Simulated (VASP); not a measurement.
# BaZnTeSe: energy above the fitted minimum against volume, fitted and tested on a withheld row

System: BaZnTeSe, 1 Ba, 1 Te, 1 Se and 1 Zn in the cell, space group P3m1. It takes the structure of a Materials Project entry for ZnCdTeSe (space group 8 there), with some of its atoms replaced by other elements, volume scaled by an estimate. From the study “BaZnTeSe with PBEsol: from relaxation to properties”.

Method: Birch-Murnaghan fit, PBEsol; plane waves and PAW; invented cell (VASP 6.6.1). The other levels ran on the cell relaxed with PBEsol, and without spin-orbit coupling unless named. Spin-orbit coupling is left out, and with elements this heavy it would split and shift bands near the edges, and it can change the kind of a small gap. All values are for a static lattice at zero temperature.

Computed values, one withheld:

```
volume (Å³/atom)  energy above the fitted minimum (eV/atom)
          32.979                                    0.01656
          33.681                                    0.00742
          34.382                                          ?
          35.084                                    0.00002
          35.785                                    0.00112
          36.487                                    0.00503
          37.189                                    0.01144
```

Q: Fit the rows given and predict the energy above the fitted minimum at volume = 34.382 Å³/atom.

**Law.** Energy against volume follows the Birch–Murnaghan form, which is a polynomial in the Eulerian strain: third order, a cubic in t = (V/35.084)^(−2/3) − 1. In symbols, E = c0 + c1 t + c2 t² + c3 t³, with energy above the fitted minimum in eV/atom.

**Fit.** Least squares on 6 rows gives c0 = 3.0735e-5, c1 = 0.0297677, c2 = 8.6314 and c3 = -0.364427.

```
volume (Å³/atom)          t  computed       fit  computed − fit
          32.979   0.042112   0.01656  0.016564       -0.000004
          33.681   0.027581   0.00742  0.007410        0.000010
          35.084          0   0.00002  0.000031       -0.000011
          35.785  -0.013102   0.00112  0.001123       -0.000003
          36.487  -0.025802   0.00503  0.005015        0.000015
          37.189    -0.0381   0.01144  0.011446       -0.000006
```

The slope vanishes at t = -0.001724, so the minimum lies at V = 35.084 × (1 + t)^(−3/2) = 35.17 Å³/atom. There B = V d²E/dV² = (4/9)(1 + t)² (d²E/dt²) / V = 34.8 GPa.

**Prediction.** At volume = 34.382 Å³/atom, t = 0.013566, so the law predicts 0.002022 eV/atom. The computed value is 0.00201 eV/atom, 0.000012 below the prediction. The row lies between fitted rows, so this is an interpolation. The miss is 1.3 times the rms residual of the fit, 0.000009.

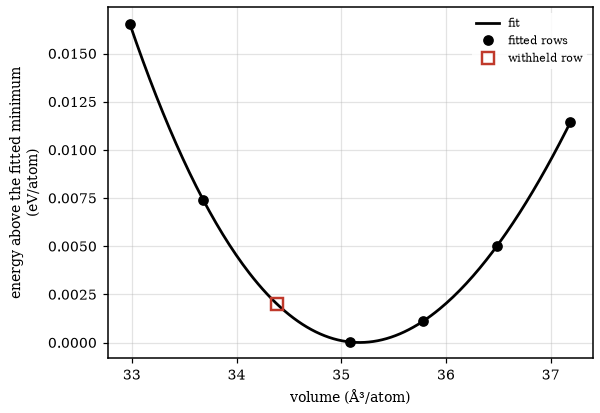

The rows, the fitted law and the withheld row.

Measured cost of this study's runs, whether or not they are used above (VASP, PBEsol, BaZnTeSe, 4 atoms, cutoff 400 eV), all on 2 MPI ranks of Intel Xeon Platinum 8259CL at 2.50GHz (Skylake/Cascade Lake), shared host:

| run | k-mesh | runs | wall time |
| --- | --- | --- | --- |
| cell relaxation | 4×4×2 | 1 | 2.2 min |
| cell relaxation | 6×6×3 | 1 | 2.2 min |
| SCF | 6×6×3 | 7 | 19 to 28 s each |
| SCF and bands | 6×6×3 | 1 | 2.7 min |
| SCF and DOS | 9×9×4 | 1 | 69 s |

[Lines on the potential files, build, host, timing and source positions are cut from VASP's logs without a mark.]

[Logs are printed without paths, hosts, clocks, repeated set-up lines and the standing remarks that a program may print on its own settings, such as how far it seeks lower states.]

[Hosts, paths, dates, database ids (printed as entryN), source tags and the programs' standing remarks are cut or masked in the printed files.]

[A measured line is paired with the nearest computed mode of its activity, which favours agreement.]

[In band tables of VASP the shares of atoms and orbitals are scaled to a sum of 1 inside the atoms' spheres.]
